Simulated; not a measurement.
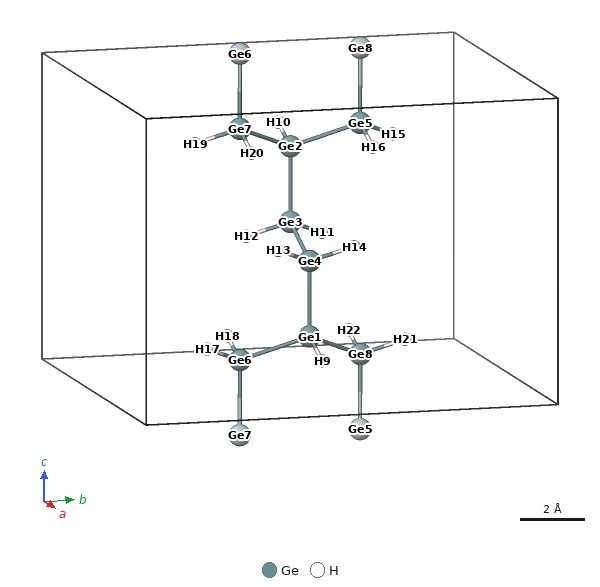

Figure 1. The input geometry (ball-and-stick view of the cell of the calculation, with the vacuum cut short, seen slightly off an axis; neighbours outside the cell are drawn fainter; atoms are numbered from 1 in the order of the input). Near neighbours in the crystal (not all of them lie inside the picture): Ge has 3 Ge at 2.41 to 2.42 Å and 1 H at 1.55 Å; Ge has 2 Ge at 2.41 to 2.42 Å and 2 H at 1.54 Å; H has 1 Ge at 1.54 to 1.55 Å.

**Run report: Ge4H7, single-point calculation (part 1 of 2)**

The run: single-point calculation of Ge4H7 (22 atoms in the cell). Method and program: DFT, PBEsol, plane waves, PAW, spin-polarised.

The structure derives from an entry of the Crystallography Open Database. Figures and captions count atoms from 1; the log counts them from 0 in places.

**What the program printed**
```
Engine: dft, x86_64-unknown-linux-gnu
Pseudopotentials: kind: paw
Pseudopotential: Ge, paw, valence charge 14, recommended cutoff 420 eV (normal), Ge.paw
Pseudopotential: H, paw, valence charge 1, recommended cutoff 420 eV (normal), H.paw
Functional definition: PBEsol
  exchange = pbesol_x
  correlation = pbesol_c
Crystal: 22 atoms, lattice volume = 2199.793 Å³
Basis set: ecut = 420 eV, 43019 PW (Γ), exchange–correlation on 192×216×144 points (8 copies of the dense FFT grid, shifted against one another)
Bands: 108, of which v1, the nominal top of the filled ones, is band 63 counted from 1 (62 counted from 0)
Symmetry: 1 space group operations
Space group: P1 (ITA 1), of the structure as read, at distance tolerance 1.3e-4 Å
Magnetic group: BNS 1.1 (UNI 1), of the structure as read, at distance tolerance 1.3e-4 Å
k-points: 4 of 6 (time reversal used)
Non-local potential: Ge, projectors of the file, l = 0: 2, l = 1: 2, l = 2: 3, l = 3: 1
Non-local potential: H, projectors of the file, l = 0: 2, l = 1: 1
PAW form: soft (Blöchl's): semilocal exchange-correlation on the pseudo side does not see the compensation charge
PAW frozen core: Ge, regenerated for the run's functional, and the local potential with it (the file was generated under x = pbe(κ = 0.804, μ = 0.2195149727645171), c = pbe(β = 0.06672455060314922))
PAW one-centre angular grid: Ge, 590 points (default); XC on 64 Gauss nodes
PAW one-centre angular grid: H, 110 points (default); XC on 64 Gauss nodes
Initial density: superposition of atomic densities (neutral atoms: chi_scale 0, normalization atom)
Starting moments: Σ|m| = 45 μB on 22 of 22 sites
Initial wavefunctions: pseudopotential atomic-orbital guess
Functional: x = pbesol(κ = 0.804, μ = 0.12345679012345678), c = pbesol(β = 0.046)
SCF iter   1: F=—  HF=-34227.506895 eV  |F-HF|=—  |Δ(HF+E_count)|=         —  Δρ=6.24e-2 (↑5.77e-2 ↓6.24e-2)  dr2=9.37e0  dr2_m=7.06e1  M=0.000 μB ∫|m|=3.782 μB  β_m=0.30  ethr=3.10e-3  ⟨swp⟩=11.8  Hψ=4845  notcnv=0
preconditioner: auto → Resta (q_TF=auto, 1.694 Å⁻¹)  ε∞=1.2  [insulator: Δε(μ)=2.942 eV  Ē_g=11.475 eV  σ=0.050 eV  W_gap=1.00  n_scr=182 (ndim 8)  ℏωp=5.4 eV  f_vac=0.770  D(μ)=0.00/eV (n_scr^D=0)  ε∞_Penn≈1.2  vacuum switching on, ρ_ref=9.5e-3 e/Å³]
spin=Collinear: Resta preconditioning applied to the charge; magnetization (m = ρ↑ − ρ↓) channel mixes plain (no charge-response kernel on spin).
SCF iter   2: F=—  HF=-34236.260975 eV  |F-HF|=—  |Δ(HF+E_count)|=    8.75e0  Δρ=4.44e-2 (↑4.06e-2 ↓4.44e-2)  dr2=4.41e0  dr2_m=3.54e1  M=0.000 μB ∫|m|=2.555 μB  β_m=0.30  ethr=3.10e-3  ⟨swp⟩=3.0  Hψ=1469  notcnv=0  defer=170
SCF iter   3: F=—  HF=-34239.523000 eV  |F-HF|=—  |Δ(HF+E_count)|=    3.26e0  Δρ=3.00e-2 (↑2.93e-2 ↓3.00e-2)  dr2=4.80e-2  dr2_m=1.77e1  M=0.000 μB ∫|m|=1.836 μB  β_m=0.30  ethr=3.10e-3  ⟨swp⟩=4.6  Hψ=1970  notcnv=0  defer=164
SCF iter   4: F=—  HF=-34241.548364 eV  |F-HF|=—  |Δ(HF+E_count)|=    2.03e0  Δρ=2.11e-2 (↑2.07e-2 ↓2.11e-2)  dr2=1.69e-2  dr2_m=8.83e0  M=0.000 μB ∫|m|=1.412 μB  β_m=0.30  ethr=3.81e-5  ⟨swp⟩=3.4  Hψ=1471  notcnv=0  defer=161
SCF iter   5: F=—  HF=-34242.591355 eV  |F-HF|=—  |Δ(HF+E_count)|=    1.04e0  Δρ=1.49e-2 (↑1.47e-2 ↓1.49e-2)  dr2=5.15e-3  dr2_m=4.41e0  M=0.000 μB ∫|m|=1.094 μB  β_m=0.30  ethr=1.34e-5  ⟨swp⟩=3.2  Hψ=1597  notcnv=0  defer=161
SCF iter   6: F=—  HF=-34243.123760 eV  |F-HF|=—  |Δ(HF+E_count)|=   5.32e-1  Δρ=1.05e-2 (↑1.05e-2 ↓1.05e-2)  dr2=4.51e-4  dr2_m=2.22e0  M=0.000 μB ∫|m|=0.857 μB  β_m=0.30  ethr=4.09e-6  ⟨swp⟩=3.8  Hψ=1591  notcnv=0  defer=157
SCF iter   7: F=—  HF=-34243.402775 eV  |F-HF|=—  |Δ(HF+E_count)|=   2.79e-1  Δρ=7.44e-3 (↑7.43e-3 ↓7.44e-3)  dr2=1.14e-4  dr2_m=1.11e0  M=0.000 μB ∫|m|=0.673 μB  β_m=0.30  ethr=3.58e-7  ⟨swp⟩=3.0  Hψ=1509  notcnv=0  defer=157
Mixer restart at iter 7: flushing history
spin-set hold released at iteration 7 (site moments contracting): the magnetisation degrees of freedom join the quasi-Newton model from the next iteration; the mixer history was flushed
SCF iter   8: F=—  HF=-34243.551175 eV  |F-HF|=—  |Δ(HF+E_count)|=   1.48e-1  Δρ=5.30e-3 (↑5.28e-3 ↓5.30e-3)  dr2=1.16e-4  dr2_m=5.63e-1  M=0.000 μB ∫|m|=0.531 μB  β_m=0.65  ethr=9.07e-8  ⟨swp⟩=3.0  Hψ=1391  notcnv=0  defer=157
SCF iter   9: F=—  HF=-34243.729948 eV  |F-HF|=—  |Δ(HF+E_count)|=   1.79e-1  Δρ=3.22e-4 (↑3.22e-4 ↓2.68e-4)  dr2=1.81e-4  dr2_m=1.75e-3  M=0.000 μB ∫|m|=0.105 μB  β_m=0.82  ethr=9.07e-8  ⟨swp⟩=5.0  Hψ=1986  notcnv=0  defer=157
SCF iter  10: F=—  HF=-34243.732869 eV  |F-HF|=—  |Δ(HF+E_count)|=   2.92e-3  Δρ=1.41e-4 (↑9.55e-5 ↓1.41e-4)  dr2=2.45e-4  dr2_m=2.75e-4  M=0.000 μB ∫|m|=0.043 μB  β_m=0.91  ethr=9.07e-8  ⟨swp⟩=3.1  Hψ=1373  notcnv=0  defer=157
SCF iter  11: F=—  HF=-34243.733527 eV  |F-HF|=—  |Δ(HF+E_count)|=   6.58e-4  Δρ=7.14e-5 (↑7.14e-5 ↓3.50e-5)  dr2=6.70e-4  dr2_m=1.96e-5  M=0.000 μB ∫|m|=0.012 μB  β_m=0.71  ethr=9.07e-8  ⟨swp⟩=3.1  Hψ=1293  notcnv=0  defer=157
SCF iter  12: F=—  HF=-34243.733360 eV  |F-HF|=—  |Δ(HF+E_count)|=   1.67e-4  Δρ=5.57e-6 (↑5.57e-6 ↓4.55e-6)  dr2=2.45e-6  dr2_m=3.32e-7  M=0.000 μB ∫|m|=0.002 μB  β_m=0.65  ethr=9.07e-8  ⟨swp⟩=3.0  Hψ=1245  notcnv=0  defer=157
SCF iter  13: F=—  HF=-34243.733524 eV  |F-HF|=—  |Δ(HF+E_count)|=   1.65e-4  Δρ=2.21e-6 (↑2.21e-6 ↓2.16e-6)  dr2=1.86e-7  dr2_m=8.28e-8  M=0.000 μB ∫|m|=0.001 μB  β_m=0.68  ethr=1.95e-9  ⟨swp⟩=2.0  Hψ=1306  notcnv=0  defer=161
SCF iter  14: F=—  HF=-34243.733524 eV  |F-HF|=—  |Δ(HF+E_count)|=   1.24e-7  Δρ=9.17e-7 (↑7.93e-7 ↓9.17e-7)  dr2=4.45e-8  dr2_m=1.07e-8  M=0.000 μB ∫|m|=0.000 μB  β_m=0.63  ethr=7.94e-11  ⟨swp⟩=19.2  Hψ=5742  notcnv=0
SCF iter  15: F=—  HF=-34243.733524 eV  |F-HF|=—  |Δ(HF+E_count)|=   7.85e-9  Δρ=2.02e-7 (↑1.90e-7 ↓2.02e-7)  dr2=7.53e-10  dr2_m=7.01e-10  M=0.000 μB ∫|m|=0.000 μB  β_m=0.62  ethr=3.53e-11  ⟨swp⟩=5.9  Hψ=2755  notcnv=0
SCF iter  16: F=—  HF=-34243.733524 eV  |F-HF|=—  |Δ(HF+E_count)|=   1.16e-9  Δρ=8.89e-8 (↑7.80e-8 ↓8.89e-8)  dr2=1.78e-10  dr2_m=1.29e-10  M=0.000 μB ∫|m|=0.000 μB  β_m=0.62  ethr=1.00e-12  ⟨swp⟩=4.0  Hψ=2086  notcnv=0
SCF iter  17: F=-34243.733524 eV  HF=-34243.733524 eV  |F-HF|=6.55e-11  |Δ(HF+E_count)|=  2.26e-10  Δρ=4.07e-8 (↑4.07e-8 ↓3.80e-8)  dr2=3.23e-12  dr2_m=3.09e-11  M=0.000 μB ∫|m|=0.000 μB  ethr=1.00e-12  ⟨swp⟩=2.0  Hψ=1400  notcnv=0
SCF 1 converged in 17 iterations: F = -34243.733524 eV  dr2 = 3.23e-12
  greatest PAW one-centre occupation: 0.998 electrons in one spin orbital (limit 2), on the Ge atom at site 2 (counted from 0), in its partial waves of l = 2
```

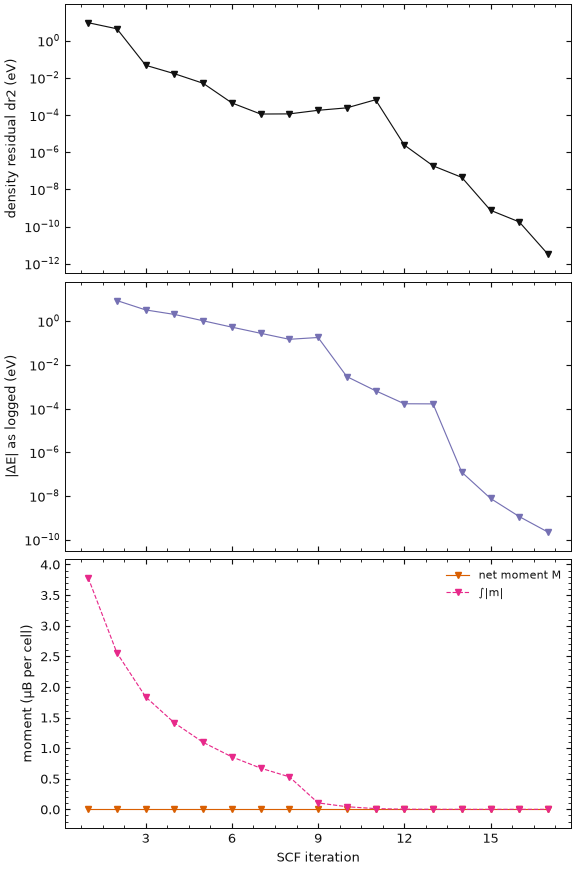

Figure 2. Convergence of the self-consistent field: density residual dr2, size of the energy change and magnetic moment against the SCF iteration. The residual comes down, with one marked jump up, by a factor of about 2.5, at step 11. The net moment stays at 0.0 μB per cell, and ∫|m| falls to zero.

```
WARN: the starting moments were not kept: the SCF closed with an absolute magnetisation of 1.4e-5 μB, where they sum to 45 μB in size (22 sites). That is at most 0.1 of that sum. Measured as dr2_m measures the in/out step, that magnetisation stands 4.4e-12 eV from none, at or under the dr2_threshold of 1.0e-7 eV: it is no larger than a step whose dr2_m would equal this threshold. The system may hold no moment; this SCF shows only that its start led to no more than that. To try another start: raise the starting moments (crystal.atoms[].spin, magnetization.per_species, magnetization.initial_magnetization, or on a non-collinear deck that types none of these the spinor_matrix: blocks that start its atoms; where the total moment is fixed, keep their sum and leave initial_magnetization as it is; typed ones take the place of any that the run laid by itself, positive ones on a crystal's lanthanoids without a Hubbard term where scf.initial_density.shell_occupations: [] is typed) or, if the notice of its spin-set hold's release reads "site moments contracting" or "site moments show no strong build", lengthen the hold (scf.mixing.spin_hold: { on: { confirm: 4 } }). Each may lead to a state that holds a moment. A second SCF, from the converged charge density, with the starting moments and any scf.initial_density.shell_occupations laid on it anew, would have followed, and was not run: the deck does not ask for one (magnetization.retry_lost_moments is false, the default). To let it run, set magnetization.retry_lost_moments: true and run the deck again, where that key's refused combinations let it; where memory then withholds it, that run's warning says so.
SCF converged after 17 iterations
Magnetization: 0.0000 μB (63.0000 up, 63.0000 down)
Absolute magnetization: 0.0000 μB (∫|ρ↑−ρ↓|, with the PAW one-centre terms)
Spin contamination: 0.0000 ħ² per cell (⟨S²⟩ above its minimum at these occupations)
Per-site moments (μB) at R_I (Å): [(8.410499872115127e-8, 0.6379730499274301), (8.310188056411729e-8, 0.6379730499274304), (-4.541121968318382e-8, 0.6358686589673256), (-4.370055905795724e-8, 0.6358686589673257), (-4.2878832884183246e-8, 0.6356514256380478), (-3.127307426737149e-8, 0.6356514256380472), (-4.434776399735588e-8, 0.6356514256380478), (-3.8089892462598194e-8, 0.6356514256380472), (-3.1874876447232345e-7, 0.6379730499274301), (-4.564375472572438e-7, 0.6379730499274304), (1.5472914670449928e-7, 0.6358686589673256), (1.554515083701027e-7, 0.6358686589673259), (1.0967942578810962e-7, 0.6358686589673261), (1.0573078608056674e-7, 0.6358686589673257), (1.7007481713014967e-7, 0.6360819727538685), (1.2988244997758088e-8, 0.6356514256380478), (6.28572136243816e-8, 0.636081972614157), (-1.0958949905301186e-7, 0.6356514256380472), (1.8562048548405718e-7, 0.6360819727538681), (4.1904047200508714e-8, 0.6356514256380478), (1.2474766598358189e-7, 0.6360819726141574), (-5.602351986457358e-8, 0.6356514256380472)]
Free energy (F): -34243.733524 eV
Harris-Foulkes:  -34243.733524 eV  (|F-HF|=6.55e-11)
Internal energy: -34243.733524 eV  (E = F + TS)
E sigma→0 (E₀):  -34243.733524 eV
Fermi energy:    -2.839745 eV
--- Per-component energies (eV) ---
  E_band       = -2597.408596
  E_kinetic    = 1071.575567
  E_local      = -58395.717121  (includes V_loc(G=0)·N_el)
  E_nonlocal   = 3394.386699
  E_hartree    = 27268.320839
  E_xc         = -715.055042
  E_vxc        = -667.538332  (∫ρ·V_xc dr)
  E_paw        = -15851.451946  (= ΣΔE_a)
  E_vpaw       = -2536.742039  (= ΣTr[D̂ρ^β])
  E_aug_tail   = -0.015033  (compensation charges beyond the density's cutoff)
  E_ewald      = 8976.879023
  E_core_change = 7.343490  (= ΣΔE_core)
  E_smearing   = -0.000000  (= −TS)
  E_closure    = -0.000000  (closes the sum)
  Σ components = -34243.733524   (vs F -34243.733524, Δ=0.00e0)
```

The run behind this (22 atoms in its input) needed 89 s on 4 threads of Intel Xeon Platinum 8259CL (Skylake/Cascade Lake), with a peak memory of 4.7 GiB. The command was `dft run input.yaml --threads 4 --pin off --max-ram 11264MiB --backend cpu --events-out ev --progress --plain --runs-dir out`. The host was shared, so the time is rough. The program was a development build.
